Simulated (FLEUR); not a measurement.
# MnAs: parallel and opposed starts, part 3 of 3

Does MnAs prefer parallel or opposed moments?

FLEUR MaX-R8.1; PBEsol; all-electron FLAPW, Dirac cores, scalar-relativistic bands.

So far, largest spin moment in the muffin-tin sphere (μB): step 2 (order 1, typed as ferro ++) 3.30; step 3 (antiferromagnetic, start moments [3.5, -3.5, 0.0, 0.0] μB) 3.15.

The database entry behind the starting cell differs from later determinations by our own check (0.1 to 0.3 % short, probably kX units), so it need not match the best structure at ambient conditions.

## Step 6: Spin–orbit coupling, moments along [001]

Level of this step: PBEsol; all-electron FLAPW, Dirac cores, scalar-relativistic bands with spin-orbit coupling (FLEUR).

Spin–orbit coupling ties the spins to the lattice and lets orbital moments form.

A new self-consistent run of the start ferro ++, with the moments along z.

Input file inp.xml:

```
<?xml version="1.0" encoding="UTF-8" standalone="no"?>
<fleurInput fleurInputVersion="0.39">
   <comment>
      MnAs
   </comment>
   <calculationSetup>
      <cutoffs Kmax="3.6" Gmax="10.8" GmaxXC="10.8" numbands="140"/>
      <scfLoop itmax="90" minDistance="0.00002" maxIterBroyd="15" imix="Anderson" alpha="0.05" precondParam="0.0" spinf="2.0" sdNocoIR="T"/>
      <coreElectrons ctail="T" frcor="F" kcrel="1" coretail_lmax="0"/>
      <xcFunctional name="PBEs" relativisticCorrections="F"/>
      <magnetism jspins="2"/>
      <soc l_soc="T" theta="0.0" phi="0.0" spav="F"/>
      <expertModes spex="0" secvar="F"/>
      <geometryOptimization l_f="F" forcealpha="1.0" forcemix="BFGS" epsdisp="0.00001" epsforce="0.00001"/>
      <ldaU l_linMix="F" mixParam="0.05" spinf="1.0"/>
   </calculationSetup>
   <cell>
      <bzIntegration valenceElectrons="60.0" mode="hist" fermiSmearingEnergy="0.00183747">
         <kPointListSelection listName="default-1"/>
         <xi:include xmlns:xi="http://www.w3.org/2001/XInclude" href="kpts.xml"> </xi:include>
      </bzIntegration>
      <xi:include xmlns:xi="http://www.w3.org/2001/XInclude" href="sym.xml"> </xi:include>
      <bulkLattice scale="1.0">
         <bravaisMatrix>
            <row-1>    7.0108839222282047     0.0000000000188973     0.0000000000000000</row-1>
            <row-2>   -3.5054419611141023     6.0716035796279417     0.0000000000000000</row-2>
            <row-3>    0.0000000000000000     0.0000000000000000    10.7544313750985996</row-3>
         </bravaisMatrix>
      </bulkLattice>
   </cell>
   <atomSpecies>
      <species name="Manganese 3.501" element="Mn" atomicNumber="25">
         <mtSphere radius="2.37" gridPoints="783" logIncrement="0.016"/>
         <atomicCutoffs lmax="8" lnonsphr="6"/>
         <electronConfig flipSpins="F">
            <coreConfig>(1s1/2) (2s1/2) (2p1/2) (2p3/2)</coreConfig>
            <valenceConfig>(3s1/2) (3p1/2) (3p3/2) (4s1/2) (3d3/2) (3d5/2)</valenceConfig>
            <stateOccupation state="(3d3/2)" spinUp="1.2505" spinDown="0.7495"/>
            <stateOccupation state="(3d5/2)" spinUp="3.0" spinDown="0.0"/>
         </electronConfig>
         <energyParameters s="4" p="4" d="3" f="4"/>
         <lo type="SCLO" l="0" n="3" eDeriv="0"/>
         <lo type="SCLO" l="1" n="3" eDeriv="0"/>
      </species>
      <species name="Arsenic (As)" element="As" atomicNumber="33">
         <mtSphere radius="2.37" gridPoints="783" logIncrement="0.016"/>
         <atomicCutoffs lmax="8" lnonsphr="6"/>
         <electronConfig flipSpins="F">
            <coreConfig>(1s1/2) (2s1/2) (2p1/2) (2p3/2) (3s1/2) (3p1/2) (3p3/2)</coreConfig>
            <valenceConfig>(4s1/2) (3d3/2) (3d5/2) (4p1/2) (4p3/2)</valenceConfig>
            <stateOccupation state="(4p1/2)" spinUp="0.500000" spinDown="0.500000"/>
            <stateOccupation state="(4p3/2)" spinUp="1.000000" spinDown="1.000000"/>
         </electronConfig>
         <energyParameters s="4" p="4" d="3" f="4"/>
      </species>
   </atomSpecies>
   <atomGroups>
      <atomGroup species="Manganese 3.501">
         <relPos label="                   1">.0000000000 .0000000000 .0000000000</relPos>
         <relPos label="                   2">.0000000000 .0000000000 1.000/2.000</relPos>
         <force calculate="T" relaxXYZ="TTT"/>
      </atomGroup>
      <atomGroup species="Arsenic (As)">
         <relPos label="                   3">1.000/3.000 -1.000/3.000 1.000/4.000</relPos>
         <relPos label="                   4">-1.000/3.000 1.000/3.000 -1.000/4.000</relPos>
         <force calculate="T" relaxXYZ="TTT"/>
      </atomGroup>
   </atomGroups>
   <output dos="F" band="F" slice="F">
      <bandDOS minEnergy="-.5*Htr" maxEnergy="0.5*Htr" sigma="0.015" storeEVData="T"/>
      <plotting iplot="0" polar="F">
         <plot TwoD="T" vec1="  1.0  0.0  0.0" vec2="  0.0  1.0  0.0" vec3="  0.0  0.0  1.0" zero="  0.0  0.0  0.0" file="plot"/>
      </plotting>
      <moessbauerParams electricFieldGradient="F" isomerShift="T" coreHyperfine="T" valenceHyperfine="T"/>
   </output>
</fleurInput>
```

Input file crystal.txt:

```
MnAs
&input film=F cartesian=F /
3.70999999998  0.00000000001  0.00000000000
-1.85499999999  3.21295424802  0.00000000000
0.00000000000  0.00000000000  5.69100000000
1.8897261246
1.0 1.0 1.0

4
25 0.00000000000  0.00000000000  0.00000000000 : 3.501
25 0.00000000000  0.00000000000  0.50000000000 : 3.501
33 0.33333333333  0.66666666667  0.25000000000
33 0.66666666667  0.33333333333  0.75000000000

&soc 0.0000000 0.0000000 /
&kpt div1=8 div2=8 div3=8 gamma=T /
```

Command:

```bash
$ OMP_NUM_THREADS=1 inpgen -f crystal.txt > inpgen.log  # inp.xml is then edited as shown
$ OMP_NUM_THREADS=1 mpirun -n 4 fleur_MPI > fleur.log
```

The program printed:

```text
[banner, memory and clock lines left out]
Welcome to FLEUR        (www.flapw.de)
      MaX-Release 8.1          (www.max-centre.eu)

 ========== k-point set info ==========
 Selected k-point list: default-1
 k-point list type: mesh
 8 x 8 x 8
 Number of k points: 60

 [... set-up left out ...]
 Iteration:     1   Distance:       7.11877532 me/bohr^3
 [... lines of the core solver left out ...]
 Iteration:     2   Distance:       6.12950347 me/bohr^3
 [... lines of the core solver left out ...]
 Iteration:     3   Distance:       4.93196545 me/bohr^3
 [... lines of the core solver left out ...]
 Iteration:     4   Distance:       1.92203747 me/bohr^3
 [... lines of the core solver left out ...]
 Iteration:     5   Distance:       1.70398965 me/bohr^3
 [... lines of the core solver left out ...]
[... rest left out ...]

--- out.xml (last complete iteration) ---
<iteration numberForCurrentRun="   20" overallNumber="   20">
         [... left out ...]
         <bandgap value="0.0009016166" units="eV"/>
         <sumValenceSingleParticleEnergies value="-44.8924068876" units="Htr"/>
         <FermiEnergy value="0.3046759350" units="Htr"/>
         [... left out ...]
         <magneticMomentsInMTSpheres units="muBohr">
            <globalMagMoment atomType="1" vec="0.00000   0.00000   3.29663"/>
            <globalMagMoment atomType="2" vec="0.00000   0.00000  -0.14310"/>
         </magneticMomentsInMTSpheres>
         <orbitalMomentsInMTSpheres units="muBohr">
            <globalMagMoment atomType="1" vec="0.00000   0.00000   0.01595"/>
            <globalMagMoment atomType="2" vec="0.00000   0.00000  -0.00209"/>
         </orbitalMomentsInMTSpheres>
         [... left out ...]
         <totalEnergy value="    -6834.1125293105" units="Htr">
            <sumOfEigenvalues value="    -3947.9838514197">
               <coreElectrons value="-3903.0914445322"/>
               <valenceElectrons value="-44.8924068876"/>
            </sumOfEigenvalues>
         [... left out ...]
            <freeEnergy value="-6834.1132240218"/>
            <extrapolationTo0K value="-6834.1128766662"/>
         </totalEnergy>
         <densityConvergence units="me/bohr^3">
            <chargeDensity spin="1" distance="0.0000102309"/>
            <chargeDensity spin="2" distance="0.0000109453"/>
            <overallChargeDensity distance="0.0000120990"/>
            <spinDensity distance="0.0000173941"/>
         </densityConvergence>
      </iteration>
```

Run time: 2.1 min. Hardware: 4 MPI ranks of Intel Xeon Platinum 8488C (Sapphire Rapids), shared host; peak memory 0.51 GiB; 8.5 min of CPU time.

Spin moment in the muffin-tin sphere by atom:

```csv
atom,spin moment in the muffin-tin sphere (μB)
Mn1,3.30
Mn2,3.30
As3,-0.14
As4,-0.14
```

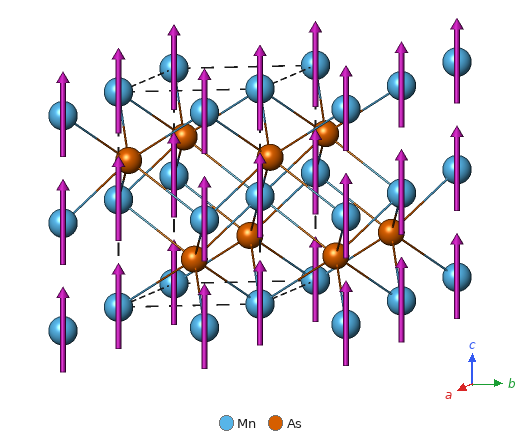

Spin moment in the muffin-tin sphere as arrows, the longest 3.30 μB. Up and down stand for the sign. Arrows give size and sign along the axis of quantisation, drawn up and down the page. Bonds to atoms that aren't drawn are left out. 2×2×1 cells are drawn. Some periodic images of atoms are drawn too.

Numbers from this step:

```yaml
free_energy: -185965.6946 eV
program_s_band_gap_on_this_mesh_in_a_metal_only_a_level_spacing: 9.02e-4 eV
magnetization: 6.453 μB
final_state: ferromagnetic, with opposed induced moments
orbital_moment_along_the_spin: 0.01595 μB
```

Orbital moment in the sphere, along the spin axis by atom:

```csv
atom,"orbital moment in the sphere, along the spin axis (μB)"
Mn1,0.0159
Mn2,0.0159
As3,-0.0021
As4,-0.0021
```

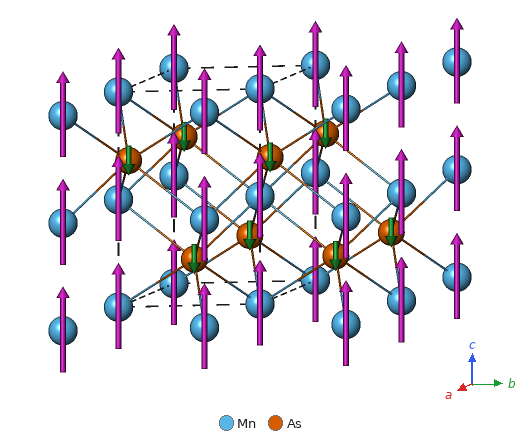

Orbital moment in the sphere, along the spin axis as arrows, the longest 0.0159 μB. Up and down stand for the sign. Arrows give size and sign along the axis of quantisation, drawn up and down the page. Each arrow also spans its atom, so small moments look longer than they are. The two directions have two colours. Bonds to atoms that aren't drawn are left out. 2×2×1 cells are drawn. Some periodic images of atoms are drawn too.

Fields along z, the direction of positive moments; semicore shells count as valence. Hyperfine fields at the nuclei:

```csv
atom,core contact (T),valence contact (T),dipolar (T),orbital (T),sum (T),density at the nucleus (e/bohr³)
Mn1,-69.65,63.53,-3.28,0.421,-8.976,13181
Mn2,-69.65,63.53,-3.28,0.421,-8.976,13181
As3,0.5596,29.56,-0.411,-0.2537,29.46,35736
As4,0.5596,29.56,-0.411,-0.2537,29.46,35736
```

## Step 7: Results

```
lowest state found                                                          : ferromagnetic (typed ferro ++)
largest site spin moment                                                    : 3.30 μB
next finished state                                                         : antiferromagnetic, 113 meV a seeded atom higher
hyperfine field at Mn1, along its moment                                    : -8.98 T
orbital moment on the atom of largest spin, along its spin (spin–orbit run) : 0.0159 μB
```

What this shows: The lowest state found is ferromagnetic, reached from the start ferro ++, with moments up to 3.30 μB. The next finished state costs 113 meV a seeded atom. 1 start gave no converged result and is missing from the ranking; a lower order may hide there. At Mn1 the core shells give -69.6 T and the valence and semicore s states 63.5 T along the moment, -1.86 T per μB together; orbital and dipolar parts add -2.9 T. Semilocal functionals tend to give too weak a core polarisation. On the atom of largest spin the orbital moment is almost quenched. This is the lowest of 2 finished starts, no proof of the ground state. A measured saturation moment is set beside the net spin moment of the cell, divided by the number of magnetic atoms; the orbital part is not in it.

Calculation against experiment:

| quantity | measured | PBEsol |
| --- | --- | --- |
| moment (Mn) (μB) | 3.4 | 3.23 (-5.1 %) |

Measured values from arxiv:2408.07781 (2024).

Verdict: The moment is off by -5.1 %. No cell relaxation is part of this session.

[Logs and program files are shortened in this print: banners, set-up blocks, solver, clock and traceback lines can be left out without a mark of their own.]

[Logs are printed without paths, hosts, clocks, repeated set-up lines and the standing remarks that a program may print on its own settings, such as how far it seeks lower states.]

[Hosts, paths, dates, database ids (printed as entryN), source tags and the programs' standing remarks are cut or masked in the printed files.]

[Where a cell is said to come from a database of computed structures, the database is the Materials Project.]
